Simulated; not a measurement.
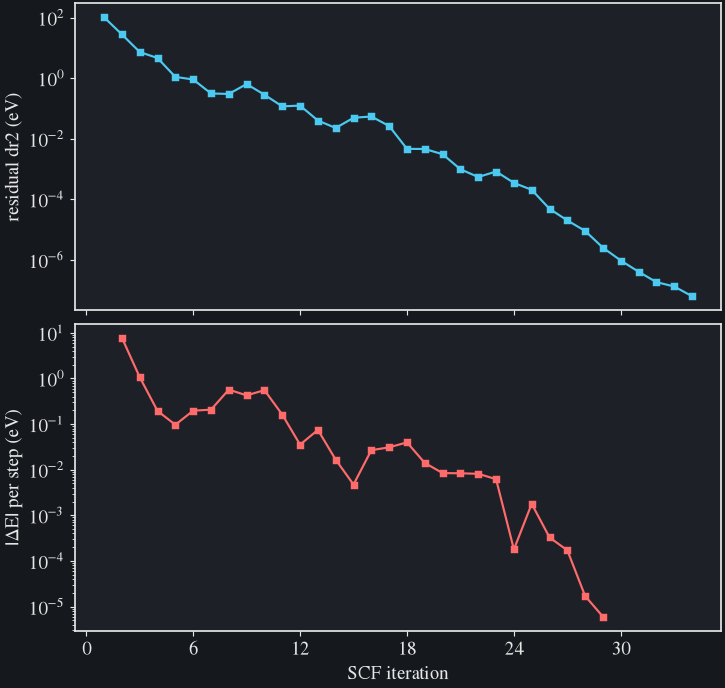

The plot shows the SCF iterations of a calculation: density residual dr2, step-to-step change of the Harris–Foulkes energy. Energy differences below 3 × 10⁻⁶ eV aren't drawn. dr2 is the charge part; the magnetisation has a residual of its own.

Ti11O19 (defect cell, 30 atoms in the cell, total charge +1), run with an electronic-structure code.

```
crystal:
  lattice:
    - [5.7270010727, 1.9090003576, -4.8875563752]
    - [-1.9090003576, 5.7270010727, 4.8875563752]
    - [1.9090003576, -5.7270010727, 4.8875563752]
  atoms:
    - { symbol: Ti, position: [1.0123444321, -0.002633512, 0.0031511625] }
    - { symbol: Ti, position: [0.1856878611, 0.3942553076, 0.7770477234] }
    - { symbol: Ti, position: [0.5917841199, 0.1853132697, 0.3920909496] }
    - { symbol: Ti, position: [0.4476956453, 0.8109254854, 0.6271118412] }
    - { symbol: Ti, position: [0.7605699816, 0.578442462, 0.1759396149] }
    - { symbol: Ti, position: [0.110806343, 0.431866048, 0.1350889982] }
    - { symbol: Ti, position: [0.3039515187, 0.8388322212, 0.947777998] }
    - { symbol: Ti, position: [0.6858097314, 0.6306384431, 0.5385772132] }
    - { symbol: Ti, position: [0.5343627472, 0.270534395, 0.7663306331] }
    - { symbol: Ti, position: [0.8888465259, 0.0447032816, 0.3317655174] }
    - { symbol: Ti, position: [0.1152043129, 0.8965538582, 0.5653038214], spin: 2.0 }
    - { symbol: O, position: [0.2970292024, 0.0384810492, 0.1470826766] }
    - { symbol: O, position: [0.7142618734, 0.8098796557, 0.7805089478] }
    - { symbol: O, position: [0.4870805865, 0.459590154, 0.9165020257] }
    - { symbol: O, position: [0.88588386, 0.238344283, 0.5444438434] }
    - { symbol: O, position: [0.4216167714, 0.0239115949, 0.8250229257] }
    - { symbol: O, position: [0.6164614598, 0.3982269268, 0.6062713408] }
    - { symbol: O, position: [-0.0253281106, 0.1737852903, 0.1770995591] }
    - { symbol: O, position: [0.7828780097, 0.8042123124, 0.4074711836] }
    - { symbol: O, position: [0.2003805714, 0.5971661398, -0.0144457683] }
    - { symbol: O, position: [0.1007347583, 0.2226678937, 0.9245103835] }
    - { symbol: O, position: [0.2628612242, 0.6326859278, 0.7048652112] }
    - { symbol: O, position: [0.6944492375, 0.4300563183, 0.3371248525] }
    - { symbol: O, position: [0.466554747, 0.0266299656, 0.527501518] }
    - { symbol: O, position: [0.9524821405, 0.8487283931, 0.1969265506] }
    - { symbol: O, position: [0.3982757915, 0.5842294339, 0.3927145607] }
    - { symbol: O, position: [0.5938237678, 0.980343147, 0.1849478965] }
    - { symbol: O, position: [0.0195454579, 0.8050925722, 0.7614361234] }
    - { symbol: O, position: [0.8148129756, 0.4001515188, 0.9982093492] }
    - { symbol: O, position: [0.1914880216, 0.1832284075, 0.5770400871] }
  host:
    lattice:
      - [-1.9090003576, 1.9090003576, 4.8875563752]
      - [1.9090003576, -1.9090003576, 4.8875563752]
      - [1.9090003576, 1.9090003576, -4.8875563752]
    atoms:
      - { symbol: Ti, position: [0.0, 0.0, 0.0] }
      - { symbol: Ti, position: [0.75, 0.25, 0.5] }
      - { symbol: O, position: [0.9552981755, 0.4552981755, 0.5] }
      - { symbol: O, position: [0.2052981755, 0.2052981755, 0.0] }
      - { symbol: O, position: [0.5447018245, 0.0447018245, 0.5] }
      - { symbol: O, position: [0.7947018245, 0.7947018245, 0.0] }
total_charge: 1
basis:
  ecutwfc: 420
  xc_grid: 2
  ecutrho_ratio: 4
kpoints:
  mp_grid: { grid: [2, 2, 2], shift: [0.5, 0.5, 0.5] }
hamiltonian:
  xc: pbe
  hubbard: { sites: [{ species: Ti, l: d, u_eff: 4.0 }] }
  dispersion: d4
scf:
  occupations: { method: gaussian, width: 0.01 }
output:
  forces: true
  eigenvalues: true
magnetization:
  spin_polarized: true
```

Command:
```bash
dft run input.yaml --threads 4 --pin off --max-ram 10240MiB --backend cpu --events-out ev --progress --plain --runs-dir out
```

How did this run end?

Answer. It converged, after 34 iterations. The residual falls unevenly and jumps up by a factor of two or more twice on the way down. The program keeps the magnetisation out of the quasi-Newton mixer until iteration 6 and then restarts the mixer with it.

Read the residual at the first and at the last step drawn.

Answer. It starts near 100 and ends near 6 × 10⁻⁸ eV.

A run of the calculation behind this (30 atoms in its input) needed 2.5 min of wall time on 4 threads of Arm Neoverse V2, with a peak memory of 1.6 GiB. The machine was shared with other jobs. The program was a development build.
